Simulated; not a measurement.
Single-point calculation, with input and output: Cs2Li3Br5

The run: single-point calculation of Cs2Li3Br5 (C2/m, 10 atoms in the cell). Method and program: DFT r2SCAN, scalar-relativistic, plane waves, PAW, no spin polarisation.

The structure derives from a Materials Project entry.

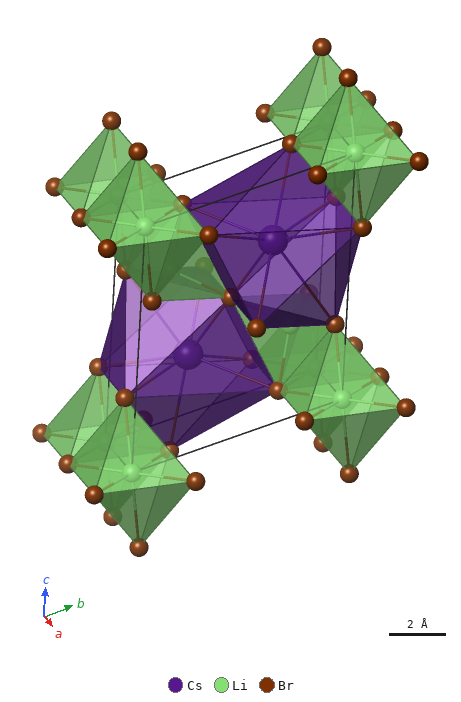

The structure (polyhedral view of the cell of the calculation, seen slightly off an axis; polyhedra are completed across the faces of the cell). An atom can appear more than once, as a periodic image.

The input
```yaml
crystal:
  lattice:
    - [0.0, -4.3474447, 0.0]
    - [-7.874408755, -2.17372235, 0.0]
    - [-3.6286957453, -2.17372235, -9.1250771723]
  atoms:
    - { symbol: Cs, position: [0.18769781, 0.35119359, 0.27341079] }
    - { symbol: Cs, position: [0.81230219, 0.64880641, 0.72658921] }
    - { symbol: Li, position: [0.45238817, 0.8023494, 0.29287426] }
    - { symbol: Li, position: [0.54761183, 0.1976506, 0.70712574] }
    - { symbol: Li, position: [0.0, 0.0, 0.0] }
    - { symbol: Br, position: [0.59769641, 0.74248304, 0.06212414] }
    - { symbol: Br, position: [0.40230359, 0.25751696, 0.93787586] }
    - { symbol: Br, position: [0.13078806, 0.0360596, 0.70236428] }
    - { symbol: Br, position: [0.5, 0.5, 0.5] }
    - { symbol: Br, position: [0.86921194, 0.9639404, 0.29763572] }
basis:
  ecutwfc: 500
  fft_grid_basis: typed
kpoints:
  mp_grid: { grid: [6, 6, 6] }
hamiltonian:
  xc: r2scan
  pseudopotentials: { kind: paw }
scf:
  occupations: { method: gaussian, width: 0.05 }
output:
  forces: true
  stress: true
  eigenvalues: true
  bader: true
  write_density: true
  volumetric_format: npy
```

Launched with:
```bash
dft run input.yaml --threads 2 --pin off --max-ram 4096MiB --backend cpu --events-out ev --progress --plain --runs-dir out
```

Log
```
Engine: dft, aarch64-unknown-linux-gnu
Pseudopotentials: kind: paw
Pseudopotential: Cs, paw, valence charge 9, recommended cutoff 500 eV (meta_gga), Cs.paw
Pseudopotential: Li, paw, valence charge 3, recommended cutoff 500 eV (meta_gga), Li.paw
Pseudopotential: Br, paw, valence charge 7, recommended cutoff 500 eV (meta_gga), Br.paw
Functional definition: r2SCAN
  parameter k0 = 0.174
  parameter k1 = 0.065
  parameter a1 = 4.9479
  exchange = r2scan_x(k0 = k0, k1 = k1, a1 = a1)
  correlation = r2scan_c
Crystal: 10 atoms, lattice volume = 312.384 Å³
Basis set: ecut = 500 eV, 7893 PW (Γ), exchange–correlation on 128×240×300 points (64 copies of the dense FFT grid, shifted against one another)
Bands: 41, of which v1, the nominal top of the filled ones, is band 31 counted from 1 (30 counted from 0)
Symmetry: 4 space group operations
Space group: C2/m (ITA 12), of the structure as read, at distance tolerance 6.8e-5 Å
k-points: 68 of 216
Non-local potential: Cs, projectors of the file, l = 0: 3, l = 1: 2, l = 2: 2, l = 3: 2
Non-local potential: Li, projectors of the file, l = 0: 3, l = 1: 2, l = 2: 1
Non-local potential: Br, projectors of the file, l = 0: 2, l = 1: 2, l = 2: 2
PAW form: soft (Blöchl's): semilocal exchange-correlation on the pseudo side does not see the compensation charge
PAW frozen core: Cs, regenerated for the run's functional (the file was generated under x = pbe(κ = 0.804, μ = 0.2195149727645171), c = pbe(β = 0.06672455060314922))
PAW frozen core: Br, regenerated for the run's functional (the file was generated under x = pbe(κ = 0.804, μ = 0.2195149727645171), c = pbe(β = 0.06672455060314922))
PAW one-centre angular grid: Cs, 302 points (default); XC on 160 Gauss nodes
PAW one-centre angular grid: Li, 302 points (default); XC on 327 of its mesh's 2665 points in the sphere
PAW one-centre angular grid: Br, 302 points (default); XC on 160 Gauss nodes
Initial density: superposition of atomic densities (neutral atoms: chi_scale 0, normalization atom), corrected by the library's trained network
Initial wavefunctions: pseudopotential atomic-orbital guess
Functional: x = r2scan, c = r2scan; τ floored in thin density (d = 2e-4 eV/Å³)
SCF iter   1: F=—  HF=-25970.042914 eV  |F-HF|=—  |Δ(HF+E_count)|=         —  Δρ=2.46e-3  dr2=2.73e-2  dr2_τ=1.49e-2  ethr=1.77e-3  ⟨swp⟩=14.9  Hψ=17944  notcnv=0  defer=3
preconditioner: auto → Resta (q_TF=auto, 2.084 Å⁻¹)  ε∞=2.6  [insulator: Δε(μ)=5.209 eV  Ē_g=12.009 eV  σ=0.050 eV  W_gap=1.00  n_scr=54 (ndim 8)  ℏωp=15.2 eV  f_vac=0.030  D(μ)=0.00/eV (n_scr^D=0)  ε∞_Penn≈2.6]
SCF iter   2: F=—  HF=-25970.136972 eV  |F-HF|=—  |Δ(HF+E_count)|=   9.41e-2  Δρ=1.26e-3  dr2=6.81e-3  dr2_τ=2.95e-4  ethr=4.41e-5  ⟨swp⟩=2.1  Hψ=5835  notcnv=0  defer=229
SCF iter   3: F=—  HF=-25970.136668 eV  |F-HF|=—  |Δ(HF+E_count)|=   3.04e-4  Δρ=2.18e-4  dr2=1.41e-4  dr2_τ=1.94e-5  ethr=1.10e-5  ⟨swp⟩=2.0  Hψ=4834  notcnv=0  defer=161
automatic band count: iteration 3 solves 40 bands in place of 41: the levels show a gap, and the empty bands left out lie too high to hold charge; the band table lists the bands solved (type scf.n_extra_bands for more)
SCF iter   4: F=—  HF=-25970.136807 eV  |F-HF|=—  |Δ(HF+E_count)|=   1.39e-4  Δρ=4.79e-5  dr2=8.49e-6  dr2_τ=1.86e-6  ethr=2.27e-7  ⟨swp⟩=2.0  Hψ=4667  notcnv=0  defer=161
SCF iter   5: F=—  HF=-25970.136950 eV  |F-HF|=—  |Δ(HF+E_count)|=   1.43e-4  Δρ=8.98e-6  dr2=3.61e-7  dr2_τ=1.96e-8  ethr=1.37e-8  ⟨swp⟩=2.2  Hψ=4660  notcnv=0  defer=161
SCF iter   6: F=-25970.136950 eV  HF=-25970.136950 eV  |F-HF|=8.96e-9  |Δ(HF+E_count)|=   3.97e-7  Δρ=2.05e-6  dr2=1.86e-8  dr2_τ=1.12e-9  ethr=1.61e-10  ⟨swp⟩=13.3  Hψ=14537  notcnv=0
SCF 1 converged in 6 iterations: F = -25970.136950 eV  dr2 = 1.86e-8
  greatest PAW one-centre occupation: 0.999 electrons in one spin orbital (limit 2), on the Li atom at site 3 (counted from 0), in its partial waves of l = 0
```

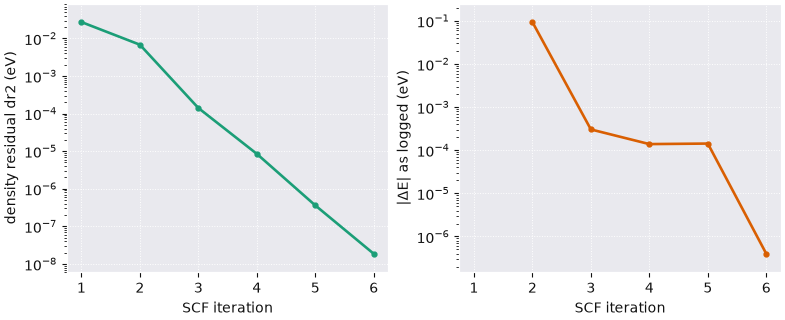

Convergence of the self-consistent field: density residual dr2 and size of the energy change against the SCF iteration. The residual falls at every step.

```
SCF converged after 6 iterations
Free energy (F): -25970.136950 eV
Harris-Foulkes:  -25970.136950 eV  (|F-HF|=8.96e-9)
Internal energy: -25970.136950 eV  (E = F + TS)
E sigma→0 (E₀):  -25970.136950 eV
Fermi energy:    3.934976 eV
--- Per-component energies (eV) ---
  E_band       = -507.260227
  E_kinetic    = 1024.976422
  E_local      = -2028.601538  (includes V_loc(G=0)·N_el)
  E_nonlocal   = 308.418797
  E_hartree    = 591.746780
  E_xc         = -1615.957628
  E_vxc        = -900.822505  (∫ρ·V_xc dr)
  E_paw        = -21602.729824  (= ΣΔE_a)
  E_vpaw       = -140.340470  (= ΣTr[D̂ρ^β])
  E_aug_tail   = -0.000303  (compensation charges beyond the density's cutoff)
  E_vtau       = 45.614331  (kinetic-family band-sum trace: ∫τ·v_τ [+ j·A + Jᵃ·Aᵃ] dr)
  E_ewald      = -2647.298447
  E_core_change = -0.691210  (= ΣΔE_core)
  E_smearing   = -0.000000  (= −TS)
  E_closure    = 0.000000  (closes the sum)
  Σ components = -25970.136950   (vs F -25970.136950, Δ=0.00e0)
--- Forces (eV/Å), atoms counted from 1 ---
  atom   1  Cs     0.00508630     0.00000000    -0.00047515
  atom   2  Cs    -0.00508630    -0.00000000     0.00047515
  atom   3  Li     0.00302603     0.00000000     0.00111164
  atom   4  Li    -0.00302603     0.00000000    -0.00111164
  atom   5  Li     0.00000000    -0.00000000     0.00000000
  atom   6  Br     0.02743447    -0.00000000     0.00986906
  atom   7  Br    -0.02743447     0.00000000    -0.00986906
  atom   8  Br     0.02380943    -0.00000000     0.01711865
  atom   9  Br     0.00000000     0.00000000     0.00000000
  atom  10  Br    -0.02380943     0.00000000    -0.01711865
  max |Σ_I F_I| component: 3.47e-18 eV/Å
--- Stress (GPa, compression-positive) ---
        0.141382       0.000000      -0.022836
        0.000000       0.138795      -0.000000
       -0.022840      -0.000000       0.145452
  P = ⅓ Tr σ = 0.1419 GPa (1.419 kbar)
--- Band table (eV; the first three rows and the last of 68) ---
  k-point 0: bands = ["-44.4047", "-43.7849", "-43.7849", "-18.7381", "-18.7305", "-11.9709", "-11.8587", "-11.7902", "-11.6561", "-11.5915", "-5.2349", "-5.2227", "-5.2227", "-5.1885", "-5.0258", "-5.0236", "-0.5229", "-0.4917", "-0.3622", "0.1304", "0.1890", "0.2932", "0.3738", "0.6805", "0.7899", "0.8730", "1.0077", "1.0903", "1.1316", "1.1502", "1.3677", "6.5023", "7.6006", "7.6890", "8.0955", "8.1320", "8.5517", "8.5806", "9.1718", "9.8072"]
  k-point 1: bands = ["-44.4047", "-43.7849", "-43.7849", "-18.7376", "-18.7310", "-11.9656", "-11.8703", "-11.7899", "-11.6530", "-11.5882", "-5.2469", "-5.2387", "-5.2190", "-5.1678", "-5.0293", "-5.0200", "-0.5368", "-0.4822", "-0.3404", "0.1713", "0.1949", "0.2859", "0.3648", "0.6787", "0.7224", "0.9738", "1.0180", "1.0898", "1.0963", "1.1435", "1.3054", "6.6221", "7.5185", "7.7430", "8.0592", "8.1743", "8.4234", "8.6675", "9.1581", "9.6238"]
  k-point 2: bands = ["-44.4047", "-43.7849", "-43.7849", "-18.7362", "-18.7324", "-11.9500", "-11.8966", "-11.7905", "-11.6471", "-11.5818", "-5.2719", "-5.2468", "-5.2152", "-5.1458", "-5.0326", "-5.0167", "-0.5598", "-0.4610", "-0.3053", "0.2059", "0.2087", "0.3447", "0.3750", "0.5682", "0.7873", "0.9517", "1.0430", "1.0718", "1.0889", "1.1257", "1.2121", "6.9370", "7.4241", "7.7319", "8.0001", "8.0993", "8.3785", "8.6768", "9.2060", "9.4473"]
  k-point 67: bands = ["-44.4047", "-43.7848", "-43.7848", "-18.6902", "-18.6893", "-11.8219", "-11.8194", "-11.7794", "-11.6478", "-11.5196", "-5.6118", "-5.5265", "-5.2195", "-5.1940", "-5.1842", "-5.1409", "-0.6569", "-0.5508", "-0.4050", "-0.2835", "-0.1380", "0.1740", "0.2150", "0.3816", "0.4416", "0.5660", "0.6503", "0.8815", "0.9075", "0.9933", "1.1551", "7.7265", "7.9082", "8.1517", "8.6276", "8.7273", "9.0838", "9.3015", "9.5080", "9.6440"]
--- Bader charges: 10 sites ---
  site symbol  charge [e]  shift [e]
     0     Cs      0.8472     0.0000
     1     Cs      0.8472     0.0000
     2     Li      0.8940     0.0004
     3     Li      0.8940     0.0004
     4     Li      0.9222     0.0003
     5     Br     -0.8828     0.0002
     6     Br     -0.8828     0.0002
     7     Br     -0.8872     0.0003
     8     Br     -0.8645     0.0002
     9     Br     -0.8872     0.0003
  estimated error of the sums over rays = 2.6e-4 e
```

Key numbers

```csv
quantity,value
outcome,converged
space group (tolerance 0.01 Å),C2/m (12)
electrons treated,62
free energy,−25970.1370 eV
Fermi energy,3.935 eV
gap on the k-point mesh,5.13 eV
pressure,0.14 GPa
largest force (length of the vector),0.029 eV/Å
hardware,"2 threads of Arm Neoverse N1, 98 GiB of memory available, shared host"
wall time,2.6 min (CPU time 5.2 min)
peak memory,1.5 GiB
```
